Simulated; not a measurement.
**The g tensor of MnH2O2 (Pyrochroite), calculated**

Wanted: g, the zero-field splitting and the hyperfine couplings of MnH2O2 (Pyrochroite).

Program: an electronic-structure code. Level of theory: DFT, PBE+U, plane-wave PAW, PAW set soft_2, collinear spin, scalar-relativistic. Results are calculated unless marked as measured.

## 1. The starting structure

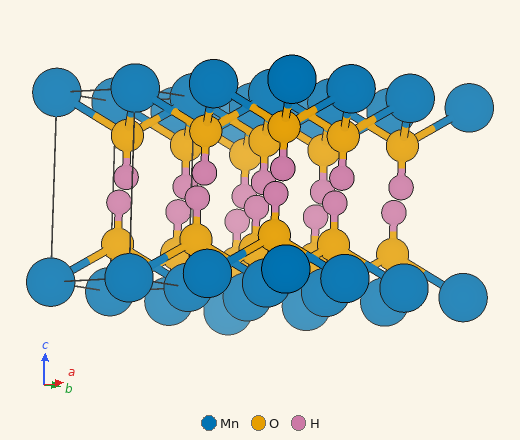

The starting structure, seen slightly off an axis (manganese blue, oxygen orange, hydrogen pink). 3×3×1 cells are drawn. Bonds to atoms that aren't drawn are left out. Some periodic images of atoms are drawn too.

The structure is an entry of the Crystallography Open Database.

The primitive cell that is run holds one Mn ion, whose images are parallel to it.

## 2. The main run

One collinear run gives the spin density, also at the nuclei; a second pass then couples the two spin channels by spin-orbit coupling for several directions of the moment, which gives orbital moments and direction energies. U = 4 eV on Mn is meant to offset the tendency of semilocal functionals to spread the spin.

input.yaml

```yaml
crystal:
  lattice:
    - [3.25, 0.0, 0.0]
    - [-1.625, 2.8145825623, 0.0]
    - [0.0, 0.0, 4.48]
  atoms:
    - { symbol: Mn, position: [0.0, 0.0, 0.0], spin: 5.0 }
    - { symbol: O, position: [0.6666666667, 0.3333333333, 0.774] }
    - { symbol: O, position: [0.3333333333, 0.6666666667, 0.226] }
    - { symbol: H, position: [0.6666666667, 0.3333333333, 0.554] }
    - { symbol: H, position: [0.3333333333, 0.6666666667, 0.446] }
magnetization:
  spin_polarized: true
kpoints:
  mp_grid: { grid: [6, 6, 4] }
scf:
  lower_state_search: "off"
  occupations: { method: fermi_dirac, width: 0.01 }
hamiltonian:
  xc: pbe
  hubbard: [{ species: Mn, l: d, u_eff: 4 }]
output:
  efg:
    contact_densities: true
    quadrupole_moments_barn: { Mn: 0.33, O: -0.02558, H: 0.00285783 }
  forces: true
  eigenstates:
    nscf_kmesh: { grid: [6, 6, 4] }
    top_band: c30
    magnetocrystalline_anisotropy:
      directions:
# [... lines on directions and stored grids left out ...]
```

Run with:

```
> dft run input.yaml --threads 2 --pin off --max-ram 5120MiB --backend cpu --events-out ev --progress --plain --runs-dir out
```

Numbers of over 12 decimals in the logs are rounded to 6 here.

What it wrote:

```text
[...]
Engine: dft, x86_64-unknown-linux-gnu
Pseudopotentials: kind: paw
Pseudopotential: Mn, paw, valence charge 15, recommended cutoff 420 eV (normal), Mn.paw
Pseudopotential: O, paw, valence charge 6, recommended cutoff 420 eV (normal), O.paw
Pseudopotential: H, paw, valence charge 1, recommended cutoff 420 eV (normal), H.paw
Functional definition: PBE
  parameter kappa = 0.804
  parameter beta = 0.066725
  exchange = pbe_x(kappa = kappa, mu = beta*pi^2/3)
  correlation = pbe_c(beta = beta)
Crystal: 5 atoms, lattice volume = 40.980 Å³
Basis set: ecut = 420 eV, 795 PW (Γ), exchange–correlation on 48×48×60 points (8 copies of the dense FFT grid, shifted against one another)
Bands: 22, of which v1, the nominal top of the filled ones, is band 15 counted from 1 (14 counted from 0)
Symmetry: 12 space group operations
Space group: P-3m1 (ITA 164), of the structure as read, at distance tolerance 3.4e-5 Å
Magnetic group: BNS 164.85 (UNI 1315), of the structure as read, at distance tolerance 3.4e-5 Å
k-points: 24 of 144
Non-local potential: Mn, projectors of the file, l = 0: 3, l = 1: 2, l = 2: 3, l = 3: 1
Non-local potential: O, projectors of the file, l = 0: 2, l = 1: 2, l = 2: 1
Non-local potential: H, projectors of the file, l = 0: 2, l = 1: 1
PAW form: soft (Blöchl's): semilocal exchange-correlation on the pseudo side does not see the compensation charge
PAW one-centre angular grid: Mn, 590 points (default); XC on 64 Gauss nodes
PAW one-centre angular grid: O, 110 points (default); XC on 64 Gauss nodes
PAW one-centre angular grid: H, 110 points (default); XC on 64 Gauss nodes
Initial density: superposition of atomic densities (chi_scale 0.1, normalization cell, long waves kept (reshape's long-wave potential 0.10 eV rms))
Starting moments: Σ|m| = 5 μB on 1 of 5 sites
Initial wavefunctions: pseudopotential atomic-orbital guess
Functional: x = pbe(κ = 0.804, μ = 0.219515), c = pbe(β = 0.066725)
SCF iter   1: F=—  HF=-5070.255270 eV  |F-HF|=—  |Δ(HF+E_count)|=         —  Δρ=1.12e-1 (↑1.12e-1 ↓9.65e-2)  dr2=1.76e1  dr2_m=2.41e-1  M=5.000 μB ∫|m|=5.000 μB  β_m=0.30  ethr=3.10e-3  ⟨swp⟩=5.0  Hψ=4322  notcnv=0
preconditioner: auto → none  [insulator: Δε(μ)=0.500 eV  Ē_g=14.843 eV  σ=0.010 eV  W_gap=1.00  n_scr=8 (ndim 8)  ℏωp=26.6 eV  f_vac=0.000  D(μ)=0.00/eV (n_scr^D=0)  ε∞_Penn≈4.2]
SCF iter   2: F=—  HF=-5065.437773 eV  |F-HF|=—  |Δ(HF+E_count)|=    4.82e0  Δρ=3.05e-2 (↑3.05e-2 ↓2.80e-2)  dr2=1.13e0  dr2_m=1.13e-2  M=5.000 μB ∫|m|=5.000 μB  β_m=0.30  ethr=3.10e-3  ⟨swp⟩=3.7  Hψ=2793  notcnv=0  defer=84
Mixer restart at iter 2: flushing history
spin-set hold released at iteration 2 (the charge has settled, or the pull on large starting moments outlasts its swing): the magnetisation degrees of freedom join the quasi-Newton model from the next iteration; the mixer history was flushed
SCF iter   3: F=—  HF=-5065.210656 eV  |F-HF|=—  |Δ(HF+E_count)|=   2.27e-1  Δρ=1.78e-2 (↑1.74e-2 ↓1.78e-2)  dr2=2.38e-1  dr2_m=3.39e-3  M=5.000 μB ∫|m|=5.000 μB  β_m=0.40  ethr=3.10e-3  ⟨swp⟩=2.2  Hψ=1730  notcnv=0  defer=84
SCF iter   4: F=—  HF=-5065.193853 eV  |F-HF|=—  |Δ(HF+E_count)|=   1.68e-2  Δρ=8.09e-3 (↑7.55e-3 ↓8.09e-3)  dr2=4.00e-2  dr2_m=8.81e-4  M=5.000 μB ∫|m|=5.000 μB  β_m=0.49  ethr=8.19e-4  ⟨swp⟩=2.3  Hψ=1503  notcnv=0  defer=84
SCF iter   5: F=—  HF=-5065.202335 eV  |F-HF|=—  |Δ(HF+E_count)|=   8.48e-3  Δρ=1.71e-3 (↑1.54e-3 ↓1.71e-3)  dr2=1.75e-3  dr2_m=1.10e-4  M=5.000 μB ∫|m|=5.000 μB  β_m=0.49  ethr=1.38e-4  ⟨swp⟩=2.7  Hψ=1751  notcnv=0  defer=84
SCF iter   6: F=—  HF=-5065.202963 eV  |F-HF|=—  |Δ(HF+E_count)|=   6.27e-4  Δρ=7.52e-4 (↑7.52e-4 ↓6.40e-4)  dr2=3.65e-4  dr2_m=3.30e-5  M=5.000 μB ∫|m|=5.000 μB  β_m=0.64  ethr=6.05e-6  ⟨swp⟩=2.8  Hψ=2082  notcnv=0  defer=84
SCF iter   7: F=—  HF=-5065.203247 eV  |F-HF|=—  |Δ(HF+E_count)|=   2.84e-4  Δρ=2.03e-4 (↑2.03e-4 ↓1.80e-4)  dr2=2.65e-5  dr2_m=2.31e-6  M=5.000 μB ∫|m|=5.000 μB  β_m=0.63  ethr=1.26e-6  ⟨swp⟩=2.4  Hψ=1605  notcnv=0  defer=84
SCF iter   8: F=—  HF=-5065.203270 eV  |F-HF|=—  |Δ(HF+E_count)|=   2.32e-5  Δρ=2.88e-5 (↑2.19e-5 ↓2.88e-5)  dr2=2.70e-7  dr2_m=1.22e-7  M=5.000 μB ∫|m|=5.000 μB  β_m=0.65  ethr=9.13e-8  ⟨swp⟩=2.0  Hψ=1520  notcnv=0  defer=84
iter 9 met the thresholds in force, and the SCF goes on: an eigenvalue changes by 0.065 meV, over its tolerance of 0.057 meV (output.eigenvalues, Limitations)
SCF iter   9: F=-5065.203271 eV  HF=-5065.203271 eV  |F-HF|=1.53e-8  |Δ(HF+E_count)|=   4.04e-7  Δρ=7.77e-6 (↑7.77e-6 ↓7.70e-6)  dr2=3.02e-9  dr2_m=2.02e-8  M=5.000 μB ∫|m|=5.000 μB  β_m=0.83  ethr=3.45e-10  ⟨swp⟩=13.1  Hψ=7312  notcnv=0
SCF iter  10: F=-5065.203271 eV  HF=-5065.203271 eV  |F-HF|=2.76e-10  |Δ(HF+E_count)|=   1.98e-8  Δρ=1.70e-6 (↑1.15e-6 ↓1.70e-6)  dr2=1.66e-10  dr2_m=7.37e-10  M=5.000 μB ∫|m|=5.000 μB  ethr=1.04e-11  ⟨swp⟩=4.8  Hψ=5058  notcnv=0
SCF 1 converged in 10 iterations: F = -5065.203271 eV  dr2 = 1.66e-10
  greatest PAW one-centre occupation: 1.004 electrons in one spin orbital (limit 2), on the Mn atom at site 0 (counted from 0), in its partial waves of l = 1
NSCF: frozen V_eff on 24 k-points
Magnetocrystalline anisotropy: 0 of 24 k-points coupled
Magnetocrystalline anisotropy: 24 of 24 k-points coupled
SCF converged after 10 iterations
an eigenvalue changed by more than its tolerance at an iteration that met the thresholds in force, so the SCF went on 1 time: the last check found none over its tolerance
Magnetization: 5.0000 μB (17.0000 up, 12.0000 down)
Absolute magnetization: 5.0000 μB (∫|ρ↑−ρ↓|, with the PAW one-centre terms)
Spin contamination: 0.0048 ħ² per cell (⟨S²⟩ above its minimum at these occupations)
Per-site moments (μB) at R_I (Å): [(4.197600, 0.879501), (0.035065, 0.406560), (0.035065, 0.406560), (0.00441088, 0.406560), (0.00441088, 0.406560)]
Free energy (F): -5065.203271 eV
Harris-Foulkes:  -5065.203271 eV  (|F-HF|=2.76e-10)
Internal energy: -5065.203271 eV  (E = F + TS)
E sigma→0 (E₀):  -5065.203271 eV
Fermi energy:    8.667639 eV
[...]
--- Forces (eV/Å), atoms counted from 1 ---
  atom   1  Mn    -0.00000000     0.00000000     0.00000000
  atom   2  O      0.00000000     0.00000000    -1.68638120
  atom   3  O     -0.00000000    -0.00000000     1.68638120
  atom   4  H      0.00000000     0.00000000     0.57843205
  atom   5  H      0.00000000    -0.00000000    -0.57843205
  max |Σ_I F_I| component: 5.26e-31 eV/Å
--- PAW observables at the nuclei: V_zz in 10²¹ V/m², potentials from the cell's mean, atoms counted from 1 ---
  atom   1  Mn V_zz =    +3.162991   η = 0.0000   by run symmetry: allowed   C_q = +25.2387 MHz
            electrostatic potential = -3027.897143 V   contact ρ = 87778.656997 e/Å³   contact ρ_s (e/Å³): all electrons -4.182002, valence +5.548834
  atom   2  O  V_zz =   +12.052726   η = 0.0000   by run symmetry: allowed   C_q = -7.4549 MHz
            electrostatic potential = -621.662551 V   contact ρ = 2155.879139 e/Å³   contact ρ_s (e/Å³): all electrons +1.546575, valence +1.620360
  atom   3  O  V_zz =   +12.052726   η = 0.0000   by run symmetry: allowed   C_q = -7.4549 MHz
            electrostatic potential = -621.662551 V   contact ρ = 2155.879139 e/Å³   contact ρ_s (e/Å³): all electrons +1.546575, valence +1.620360
  atom   4  H  V_zz =    +3.746191   η = 0.0000   by run symmetry: allowed   C_q = +0.2589 MHz
            electrostatic potential = -39.410669 V   contact ρ = 2.982820 e/Å³   contact ρ_s (e/Å³): all electrons +0.035894, valence +0.035646
  atom   5  H  V_zz =    +3.746191   η = 0.0000   by run symmetry: allowed   C_q = +0.2589 MHz
            electrostatic potential = -39.410669 V   contact ρ = 2.982820 e/Å³   contact ρ_s (e/Å³): all electrons +0.035894, valence +0.035646
--- Band table (eV; the first three rows and the last of 48) ---
[...]
Occupation matrices written to <dir>
```

Elapsed: 63 s, on 2 threads of AMD EPYC 7R43, shared host; peak memory 0.39 GiB; 1.9 min of CPU time.

The cell carries 5.00 μB, S = 5/2 on each ion. Mn (atom 1) has 6 O at 2.13 Å round it and 4.20 μB in its sphere.

From the anisotropy table, summed over the spheres:

```csv
direction,energy (meV),orbital moment (μB),on atom 1 (μB)
[1 0 0],0.0000,-0.0005,-0.0004
[0 1 0],0.0000,-0.0005,-0.0004
[0 0 1],0.0022,0.0000,0.0000
[1 1 0],0.0000,-0.0005,-0.0004
[1 0 1],0.0012,-0.0002,-0.0002
[0 1 1],0.0013,-0.0002,-0.0002
[1 1 1],0.0008,-0.0003,-0.0003
```

With g(n) = 2.0023 + L(n)/S, L and S summed over the cell's ions (S = 5/2), fitted to a symmetric tensor and averaged over the point group, the principal values are:

```csv
g,axis x,axis y,axis z
2.0021,1.00,0.00,0.00
2.0021,0.00,1.00,0.00
2.0023,0.00,0.00,1.00
```

The direction energies per ion, fitted to a tensor and divided by S(S − 1/2), give D = +107 MHz.

Contact couplings, A_iso = (4μ₀/3h) μB g_N μN ρ_s(0)/2S, with the ion's S:

```csv
atom,nucleus,atoms with this value,A_iso (MHz)
1,⁵⁵Mn,1,-136.8
2,¹⁷O,2,-27.8
4,¹H,2,4.7
```

The ion's own value rests on core polarisation and comes out too small in this program at this level.

## 3. The ladder

No level is known beforehand to be right for these quantities, so the functional, U and numerical settings are varied. All functionals run on PAW datasets made for PBE.

Times are on 2 threads of AMD EPYC 7R43, shared host.

```csv
run,mesh,time,moment (μB),g₁,g₂,g₃,D (MHz),A_iso ⁵⁵Mn (MHz),A_iso ¹⁷O (MHz)
PBE+U Mn 4 eV,6×6×4,63 s,5.00,2.0021,2.0021,2.0023,107,-136.8,-27.8
PBE,6×6×4,57 s,5.00,2.0024,2.0024,2.0027,-1519,-132.2,-35.1
PBE+U Mn 6 eV,6×6×4,56 s,5.00,2.0020,2.0020,2.0022,423,-137.9,-24.8
r2SCAN,6×6×4,30 s,5.00,2.0020,2.0020,2.0023,-337,-122.6,-35.3
"PBE+U Mn 4 eV, 50 % more empty bands",6×6×4,53 s,5.00,2.0021,2.0022,2.0023,158,-136.8,-27.8
```

## 4. Outcome

| Item | Value |
| --- | --- |
| spin | S = 5/2 on Mn (as for Mn²⁺ high-spin d⁵), 6 O at 2.13 Å |
| g | ⊥ 2.0021, ∥ 2.0023 |
| D | +107 MHz |
| A_iso on Mn, atom 1 | -136.8 MHz (⁵⁵Mn) |
| A_iso on O, atom 2 | -27.8 MHz (¹⁷O) |
| A_iso on H, atom 4 | 4.7 MHz (¹H) |

In words: As a paramagnet of local spins, MnH2O2 (Pyrochroite) has S = 5/2 on each ion and g = ⊥ 2.0021, ∥ 2.0023, with D = +107 MHz (PBE+U Mn 4 eV); the run puts the contact coupling on Mn at -137 MHz. The shift from the free-electron value is small, as for a half-filled shell without orbital momentum. The mean g shift is +0.000 at U = 0 eV, -0.000 at U = 4 eV and -0.000 at U = 6 eV. The run with 50 % more empty bands moves g by less than 0.0001. Over the levels the principal g values move by up to 0.0006. Over the levels whose D holds up it spans -0.0507 cm⁻¹ (-1.52 GHz) to +423 MHz. Forces of up to 1.7 eV/Å remain on the given positions, so the site's shape, and with it g and the couplings, may be off. Orbital moments are counted in the atomic spheres alone. The contact coupling of a d ion comes from core polarisation, which the runs underestimate, at times by more than half, by the functional and perhaps by the program's treatment of the core; the orbital part of the hyperfine coupling isn't included. The parallel pattern is a device, not a claim about the crystal's order. In it the couplings also hold the fields sent by neighbouring ions, which cancel in part in other patterns, so they aren't those of a dilute ion. In a concentrated magnet the direction energies also hold anisotropic exchange, and the dipolar anisotropy, which can be as large as this, is left out, so the crystal's easy axis can differ.

[Logs are printed without paths, hosts, clocks, repeated set-up lines and the standing remarks that a program may print on its own settings, such as how far it seeks lower states.]

[Hosts, paths, dates, database ids (printed as entryN), source tags and the programs' standing remarks are cut or masked in the printed files.]

[A later check with an all-electron program, on Mn²⁺ in one crystal, gave about the same coupling, so for Mn the shortfall against experiment is probably not the program's treatment of the core; other ions were not checked so.]
